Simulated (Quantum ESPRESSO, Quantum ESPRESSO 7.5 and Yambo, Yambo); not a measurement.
**CuCl (Nantokite): G0W0 with Yambo, start to end**

Aim: the G0W0 gap of CuCl (Nantokite) on PBE, step by step.

Main program and level: Quantum ESPRESSO 7.5 and Yambo 5.3.0; PBE and many-body steps on it, plane waves.

The database entry behind the starting cell differs from later determinations by our own check (0.1 to 0.3 % short, probably kX units), so it need not match the best structure at ambient conditions.

In doubt: a PseudoDojo file used here is known to give poor structures and forces, which bears on pressures, cells, forces and phonons.

### Step 1. The starting structure

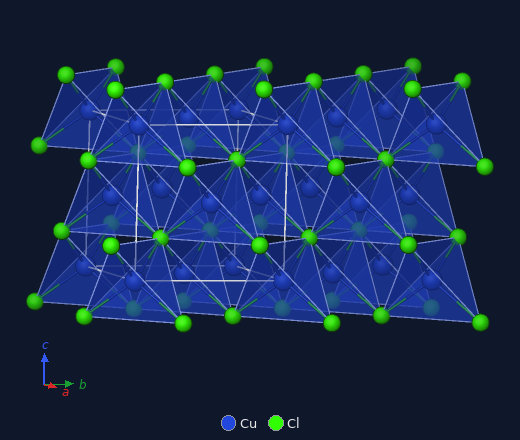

Start, viewed slightly off an axis; copper blue, chlorine green. 1×2×1 cells are drawn. This picture shows the conventional cell, with its axes. Some periodic images of atoms are drawn too.

The cell and positions come from the Crystallography Open Database and are kept as given unless a step says otherwise.

### Step 2. Ground state

This step: Quantum ESPRESSO 7.5; DFT, PBE, plane waves, norm-conserving pseudopotentials.

The ground-state density comes first.

pw.in reads:

```
&control
  calculation = 'scf'
  prefix = 'x'
  outdir = 'o'
  pseudo_dir = 'pseudo'
/
&system
  ibrav = 0
  nat = 2
  ntyp = 2
  ecutwfc = 84.0
  nbnd = 18
  force_symmorphic = .true.
/
&electrons
  conv_thr = 1e-10
  electron_maxstep = 80
  mixing_beta = 0.5
/
ATOMIC_SPECIES
  Cu 63.546 Cu.upf
  Cl 35.45 Cl.upf
CELL_PARAMETERS angstrom
  -0.0000000000 2.7028500000 2.7028500000
  2.7028500000 -0.0000000000 2.7028500000
  2.7028500000 2.7028500000 -0.0000000000
ATOMIC_POSITIONS crystal
  Cu 0.0000000000 0.0000000000 0.0000000000
  Cl 0.2500000000 0.2500000000 0.2500000000
K_POINTS automatic
  6 6 6 0 0 0
```

Started as:

```sh
OMP_NUM_THREADS=1 mpirun -n 4 pw.x -nk 4 -in pw.in > pw.out
```

Output:

```text
Program PWSCF v.7.5 starts

     This program is part of the open-source Quantum ESPRESSO suite
     for quantum simulation of materials; please cite
         "P. Giannozzi et al., J. Phys.:Condens. Matter 21 395502 (2009);
         "P. Giannozzi et al., J. Phys.:Condens. Matter 29 465901 (2017);
         "P. Giannozzi et al., J. Chem. Phys. 152 154105 (2020);
     in publications or presentations arising from this work. More details at
     Message from routine setup:
     using ibrav=0 with symmetry is DISCOURAGED, use correct ibrav instead

     G-vector sticks info

     bravais-lattice index     =            0
     lattice parameter (alat)  =       7.2233  a.u.
     unit-cell volume          =     266.4971 (a.u.)^3
     number of atoms/cell      =            2
     number of atomic types    =            2
     number of electrons       =        26.00
     number of Kohn-Sham states=           18
     kinetic-energy cutoff     =      84.0000  Ry
     charge density cutoff     =     336.0000  Ry
     scf convergence threshold =      1.0E-10
     mixing beta               =       0.5000
     number of iterations used =            8  plain     mixing
     Exchange-correlation= PBE
                           (   1   4   3   4   0   0   0)

     celldm(1)=   7.223303  celldm(2)=   0.000000  celldm(3)=   0.000000
     celldm(4)=   0.000000  celldm(5)=   0.000000  celldm(6)=   0.000000

     crystal axes: (cart. coord. in units of alat)
               a(1) = (  -0.000000   0.707107   0.707107 )
               a(2) = (   0.707107  -0.000000   0.707107 )
               a(3) = (   0.707107   0.707107  -0.000000 )

     reciprocal axes: (cart. coord. in units 2 pi/alat)
               b(1) = ( -0.707107  0.707107  0.707107 )
               b(2) = (  0.707107 -0.707107  0.707107 )
               b(3) = (  0.707107  0.707107 -0.707107 )
     Pseudo is Norm-conserving + core correction, Zval = 19.0
     Generated using ONCVPSP code by D. R. Hamann
     Using radial grid of 1492 points,  6 beta functions with:
     Pseudo is Norm-conserving + core correction, Zval =  7.0
     Generated using ONCVPSP code by D. R. Hamann
     Using radial grid of 1028 points,  6 beta functions with:
     Cu               19.00    63.54600     Cu( 1.00)
     Cl                7.00    35.45000     Cl( 1.00)

     24 Sym. Ops. (no inversion) found

   Cartesian axes

     site n.     atom                  positions (alat units)
         1        Cu     tau(   1) = (   0.0000000   0.0000000   0.0000000  )
         2        Cl     tau(   2) = (   0.3535534   0.3535534   0.3535534  )

     number of k points=    16
                       cart. coord. in units 2pi/alat
        k(    1) = (   0.0000000   0.0000000   0.0000000), wk =   0.0092593
        k(    2) = (   0.1178511   0.1178511  -0.1178511), wk =   0.0740741
        k(    3) = (   0.2357023   0.2357023  -0.2357023), wk =   0.0740741
        k(    4) = (  -0.3535534  -0.3535534   0.3535534), wk =   0.0370370
        k(    5) = (   0.2357023   0.0000000  -0.0000000), wk =   0.0555556
        k(    6) = (   0.3535534   0.1178511  -0.1178511), wk =   0.2222222
        k(    7) = (  -0.2357023  -0.4714045   0.4714045), wk =   0.2222222
        k(    8) = (  -0.1178511  -0.3535534   0.3535534), wk =   0.2222222
        k(    9) = (   0.0000000  -0.2357023   0.2357023), wk =   0.1111111
        k(   10) = (   0.4714045   0.0000000  -0.0000000), wk =   0.0555556
     [... 4 further rows ...]
        k(   15) = (  -0.1178511  -0.3535534   0.5892557), wk =   0.2222222
        k(   16) = (  -0.7071068   0.2357023   0.0000000), wk =   0.1111111

     Dense  grid:    27725 G-vectors     FFT dimensions: (  45,  45,  45)

     Initial potential from superposition of free atoms

     starting charge      25.9997, renormalised to      26.0000
     Starting wfcs are   14 randomized atomic wfcs +    4 random wfcs

     per-process dynamical memory:    25.9 Mb

     Self-consistent Calculation

     iteration #  1     ecut=    84.00 Ry     beta= 0.50

     Threshold (ethr) on eigenvalues was too large:
     Diagonalizing with lowered threshold

     total energy              =    -412.04303022 Ry
     estimated scf accuracy    <       0.06510669 Ry

     iteration #  2     ecut=    84.00 Ry     beta= 0.50

     total energy              =    -412.06420816 Ry
     estimated scf accuracy    <       0.04481230 Ry

     iteration #  3     ecut=    84.00 Ry     beta= 0.50

     total energy              =    -412.07073423 Ry
     estimated scf accuracy    <       0.00107357 Ry

     iteration #  4     ecut=    84.00 Ry     beta= 0.50

     total energy              =    -412.07090822 Ry
     estimated scf accuracy    <       0.00026718 Ry

     iteration #  5     ecut=    84.00 Ry     beta= 0.50

     total energy              =    -412.07096997 Ry
     estimated scf accuracy    <       0.00005000 Ry

     iteration #  6     ecut=    84.00 Ry     beta= 0.50

     total energy              =    -412.07098227 Ry
     estimated scf accuracy    <       0.00001583 Ry

     iteration #  7     ecut=    84.00 Ry     beta= 0.50

     total energy              =    -412.07098743 Ry
     estimated scf accuracy    <       0.00000475 Ry

     iteration #  8     ecut=    84.00 Ry     beta= 0.50

     total energy              =    -412.07098796 Ry
     estimated scf accuracy    <       0.00000015 Ry

     iteration #  9     ecut=    84.00 Ry     beta= 0.50

     total energy              =    -412.07098803 Ry
     estimated scf accuracy    <       0.00000003 Ry

     iteration # 10     ecut=    84.00 Ry     beta= 0.50

     total energy              =    -412.07098803 Ry
     estimated scf accuracy    <          4.5E-09 Ry

     iteration # 11     ecut=    84.00 Ry     beta= 0.50

     total energy              =    -412.07098803 Ry
     estimated scf accuracy    <          6.7E-10 Ry

     iteration # 12     ecut=    84.00 Ry     beta= 0.50

     End of self-consistent calculation

          k = 0.0000 0.0000 0.0000 (  3479 PWs)   bands (ev):

  -103.4664 -60.9045 -60.9045 -60.9045  -9.4411   2.6623   2.6623   2.6623
     6.1266   6.1266   7.6222   7.6222   7.6222   8.1554  14.2633  14.2633
    14.2633  19.0394

          k = 0.1179 0.1179-0.1179 (  3482 PWs)   bands (ev):

  -103.4664 -60.9046 -60.9045 -60.9045  -9.3348   2.1625   2.6692   2.6692
     6.1146   6.1146   7.0930   7.4968   7.4968   9.1595  13.7750  14.5814
    14.5814  18.3956

          k = 0.2357 0.2357-0.2357 (  3464 PWs)   bands (ev):

  -103.4664 -60.9048 -60.9045 -60.9045  -9.1095   1.3303   2.6775   2.6775
     6.1435   6.1435   6.5098   7.2227   7.2227  10.2641  13.8221  14.7938
    14.7938  18.8541

          k =-0.3536-0.3536 0.3536 (  3444 PWs)   bands (ev):

     [... further k-points ...]

     highest occupied, lowest unoccupied level (ev):     7.6222    8.1554

!    total energy              =    -412.07098803 Ry
     estimated scf accuracy    <          1.5E-11 Ry

     The total energy is the sum of the following terms:
     one-electron contribution =    -321.44839033 Ry
     hartree contribution      =     170.02892438 Ry
     xc contribution           =     -55.75201323 Ry
     ewald contribution        =    -204.89950885 Ry

     convergence has been achieved in  12 iterations

     XML data file, charge density, pseudopotentials, collected wavefunctions

=------------------------------------------------------------------------------=
   JOB DONE.
=------------------------------------------------------------------------------=
```

Elapsed: 7.4 s, on 4 MPI ranks of Arm Neoverse V1, shared host; peak memory 0.25 GiB; 29 s of CPU time.

Numbers from this step:

* total energy: -5606.5114 eV
* gap: 0.5332 eV
* k of the valence top: 0, 0, 0
* k of the conduction bottom: 0, 0, 0
* least direct gap: 0.5332 eV

The gap is direct, at Γ.

### Step 3. Bands along the symmetry lines

Levels along a band path, at the cheap level, show where the edges lie and whether the meshes to come will hold them.

pw.in reads:

```
&control
  calculation = 'bands'
  prefix = 'x'
  outdir = 'o'
  pseudo_dir = 'pseudo'
/
&system
  ibrav = 0
  nat = 2
  ntyp = 2
  ecutwfc = 84.0
  nbnd = 19
  force_symmorphic = .true.
/
&electrons
  conv_thr = 1e-9
  electron_maxstep = 80
  diago_full_acc = .true.
  diago_thr_init = 5e-6
/
ATOMIC_SPECIES
  Cu 63.546 Cu.upf
  Cl 35.45 Cl.upf
CELL_PARAMETERS angstrom
  -0.0000000000 2.7028500000 2.7028500000
  2.7028500000 -0.0000000000 2.7028500000
  2.7028500000 2.7028500000 -0.0000000000
ATOMIC_POSITIONS crystal
  Cu 0.0000000000 0.0000000000 0.0000000000
  Cl 0.2500000000 0.2500000000 0.2500000000
K_POINTS crystal
  50
  0.00000000 0.00000000 0.00000000 1
  -0.06250000 -0.06250000 0.00000000 1
  -0.12500000 -0.12500000 0.00000000 1
  -0.18750000 -0.18750000 0.00000000 1
  -0.25000000 -0.25000000 0.00000000 1
  -0.31250000 -0.31250000 0.00000000 1
  -0.37500000 -0.37500000 0.00000000 1
  -0.43750000 -0.43750000 0.00000000 1
  -0.50000000 -0.50000000 0.00000000 1
  -0.48437500 -0.48437500 0.03125000 1
  -0.46875000 -0.46875000 0.06250000 1
  -0.45312500 -0.45312500 0.09375000 1
  -0.43750000 -0.43750000 0.12500000 1
  -0.42187500 -0.42187500 0.15625000 1
  -0.40625000 -0.40625000 0.18750000 1
  -0.39062500 -0.39062500 0.21875000 1
  -0.37500000 -0.37500000 0.25000000 1
  -0.37500000 0.00000000 0.37500000 1
  -0.32812500 0.00000000 0.32812500 1
  -0.28125000 0.00000000 0.28125000 1
  -0.23437500 0.00000000 0.23437500 1
  -0.18750000 0.00000000 0.18750000 1
  -0.14062500 0.00000000 0.14062500 1
  -0.09375000 0.00000000 0.09375000 1
  -0.04687500 0.00000000 0.04687500 1
  0.00000000 0.00000000 0.00000000 1
  0.00000000 0.00000000 0.06250000 1
  0.00000000 0.00000000 0.12500000 1
  0.00000000 0.00000000 0.18750000 1
  0.00000000 0.00000000 0.25000000 1
  0.00000000 0.00000000 0.31250000 1
  0.00000000 0.00000000 0.37500000 1
  0.00000000 0.00000000 0.43750000 1
  -0.00000000 -0.00000000 0.50000000 1
  -0.06250000 -0.03125000 0.46875000 1
  -0.12500000 -0.06250000 0.43750000 1
  -0.18750000 -0.09375000 0.40625000 1
  -0.25000000 -0.12500000 0.37500000 1
  -0.31250000 -0.15625000 0.34375000 1
  -0.37500000 -0.18750000 0.31250000 1
  -0.43750000 -0.21875000 0.28125000 1
  -0.50000000 -0.25000000 0.25000000 1
  -0.50000000 -0.28125000 0.21875000 1
  -0.50000000 -0.31250000 0.18750000 1
  -0.50000000 -0.34375000 0.15625000 1
  -0.50000000 -0.37500000 0.12500000 1
  -0.50000000 -0.40625000 0.09375000 1
  -0.50000000 -0.43750000 0.06250000 1
  -0.50000000 -0.46875000 0.03125000 1
  -0.50000000 -0.50000000 0.00000000 1
```

Output:

```text
[banner, memory and clock lines left out]
Program PWSCF v.7.5 starts

     Atomic positions and unit cell read from directory:
     o/x.save/

     Message from routine setup:
     using ibrav=0 with symmetry is DISCOURAGED, use correct ibrav instead

     G-vector sticks info

     bravais-lattice index     =            0
     lattice parameter (alat)  =       7.2233  a.u.
     unit-cell volume          =     266.4971 (a.u.)^3
     number of atoms/cell      =            2
     number of atomic types    =            2
     number of electrons       =        26.00
     number of Kohn-Sham states=           19
     kinetic-energy cutoff     =      84.0000  Ry
     charge density cutoff     =     336.0000  Ry
     Exchange-correlation= PBE
                           (   1   4   3   4   0   0   0)

     celldm(1)=   7.223303  celldm(2)=   0.000000  celldm(3)=   0.000000
     celldm(4)=   0.000000  celldm(5)=   0.000000  celldm(6)=   0.000000

     crystal axes: (cart. coord. in units of alat)
               a(1) = (  -0.000000   0.707107   0.707107 )
               a(2) = (   0.707107  -0.000000   0.707107 )
               a(3) = (   0.707107   0.707107  -0.000000 )

     reciprocal axes: (cart. coord. in units 2 pi/alat)
               b(1) = ( -0.707107  0.707107  0.707107 )
               b(2) = (  0.707107 -0.707107  0.707107 )
               b(3) = (  0.707107  0.707107 -0.707107 )
     Pseudo is Norm-conserving + core correction, Zval = 19.0
     Generated using ONCVPSP code by D. R. Hamann
     Using radial grid of 1492 points,  6 beta functions with:
     Pseudo is Norm-conserving + core correction, Zval =  7.0
     Generated using ONCVPSP code by D. R. Hamann
     Using radial grid of 1028 points,  6 beta functions with:
     Cu               19.00    63.54600     Cu( 1.00)
     Cl                7.00    35.45000     Cl( 1.00)

     24 Sym. Ops. (no inversion) found

   Cartesian axes

     site n.     atom                  positions (alat units)
         1        Cu     tau(   1) = (   0.0000000   0.0000000   0.0000000  )
         2        Cl     tau(   2) = (   0.3535534   0.3535534   0.3535534  )

     number of k points=    50
                       cart. coord. in units 2pi/alat
        k(    1) = (   0.0000000   0.0000000   0.0000000), wk =   0.0400000
        k(    2) = (   0.0000000   0.0000000  -0.0883883), wk =   0.0400000
        k(    3) = (   0.0000000   0.0000000  -0.1767767), wk =   0.0400000
[...]
[... 38 further rows ...]
        k(   49) = (   0.0441942  -0.0000000  -0.7071068), wk =   0.0400000
        k(   50) = (   0.0000000   0.0000000  -0.7071068), wk =   0.0400000

     Dense  grid:    27725 G-vectors     FFT dimensions: (  45,  45,  45)

     The potential is recalculated from file :
     o/x.save/charge-density

     Starting wfcs are   14 randomized atomic wfcs +    5 random wfcs

     Band Structure Calculation

     End of band structure calculation

          k = 0.0000 0.0000 0.0000 (  3479 PWs)   bands (ev):

  -103.4665 -60.9046 -60.9046 -60.9046  -9.4411   2.6623   2.6623   2.6623
     6.1266   6.1266   7.6222   7.6222   7.6222   8.1554  14.2633  14.2633
    14.2633  19.0394  19.0395

          k = 0.0000 0.0000-0.0884 (  3483 PWs)   bands (ev):

  -103.4665 -60.9046 -60.9046 -60.9046  -9.4199   2.5682   2.6568   2.6568
[...]
14.3672  18.5788  19.0708

          k = 0.0000 0.0000-0.1768 (  3475 PWs)   bands (ev):

[...]
14.6695  17.6173  19.1633

          k =-0.0000 0.0000-0.2652 (  3487 PWs)   bands (ev):

[...]
k = 0.0000 0.0000-0.3536 (  3479 PWs)   bands (ev):

[...]
k = 0.0000-0.0000-0.4419 (  3467 PWs)   bands (ev):

[...]
k =-0.0000 0.0000-0.5303 (  3451 PWs)   bands (ev):

[...]
k = 0.0000-0.0000-0.6187 (  3443 PWs)   bands (ev):

[...]
k = 0.5303-0.0000-0.5303 (  3444 PWs)   bands (ev):

[...]
k = 0.0000 0.0000 0.0000 (  3479 PWs)   bands (ev):

[...]
k = 0.1326 0.0000-0.7071 (  3448 PWs)   bands (ev):

[...]
k = 0.0884-0.0000-0.7071 (  3452 PWs)   bands (ev):

[...]
k = 0.0442-0.0000-0.7071 (  3458 PWs)   bands (ev):

[...]
18.3747  18.5952  20.2421

          k = 0.0000 0.0000-0.7071 (  3490 PWs)   bands (ev):

  -103.4665 -60.9051 -60.9048 -60.9048  -8.8450   1.0101   2.5332   2.5332
     5.9991   6.2344   6.3166   6.5166   6.5166  11.0414  12.0577  16.3816
    18.5827  18.5827  20.1345

     XML data file, pseudopotentials, collected wavefunctions
```

Run time: 5.7 s. Hardware: 4 MPI ranks; peak memory 0.22 GiB; 23 s of CPU time.

This step gave:

| Item | Value |
| --- | --- |
| gap | 0.5333 eV |
| k of the valence top | 0, 0, 0 |
| k of the conduction bottom | 0, 0, 0 |
| least direct gap | 0.5333 eV |

The gap is 0.533 eV, as in the run before at this level.

The electronic bands at the labelled points (eV, zero at the top of the highest filled band):

| point | band 10 | band 11 | band 12 | band 13 | band 14 | band 15 | band 16 | band 17 |
| --- | --- | --- | --- | --- | --- | --- | --- | --- |
| Γ | -1.50 | 0.00 | 0.00 | 0.00 | 0.53 | 6.64 | 6.64 | 6.64 |
| X | -1.39 | -1.31 | -1.11 | -1.11 | 3.42 | 4.44 | 8.76 | 10.96 |
| U | -1.42 | -1.34 | -1.03 | -0.88 | 4.19 | 5.09 | 8.04 | 9.13 |
| jump to K | -1.42 | -1.34 | -1.03 | -0.88 | 4.19 | 5.09 | 8.04 | 9.13 |
| Γ | -1.50 | 0.00 | 0.00 | 0.00 | 0.53 | 6.64 | 6.64 | 6.64 |
| L | -1.42 | -1.37 | -0.57 | -0.57 | 2.88 | 6.80 | 7.08 | 7.08 |
| W | -1.59 | -1.32 | -1.12 | -0.79 | 5.03 | 5.20 | 7.39 | 7.77 |
| X | -1.39 | -1.31 | -1.11 | -1.11 | 3.42 | 4.44 | 8.76 | 10.96 |

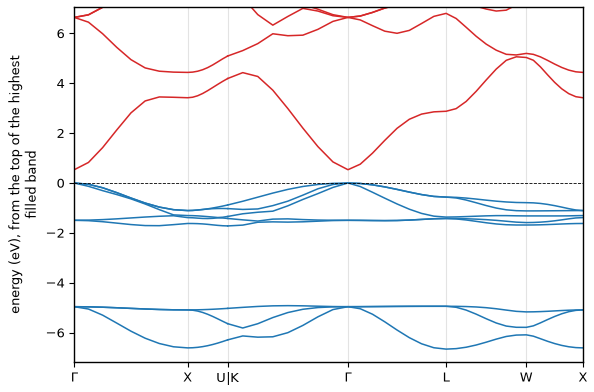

Electronic bands along the path; lines of filled and empty bands in two colours.

(Part 1 of 3 ends here.)

[Paths, hosts, dates, memory and timing lines, banners, echoed tables and standing remarks are left out of the program output.]

[Logs are printed without paths, hosts, clocks, repeated set-up lines and the standing remarks that a program may print on its own settings, such as how far it seeks lower states.]

[Runs of the session that timed out or met a known fault of the program may be left out.]

[Hosts, paths, dates, database ids (printed as entryN), source tags and the programs' standing remarks are cut or masked in the printed files.]
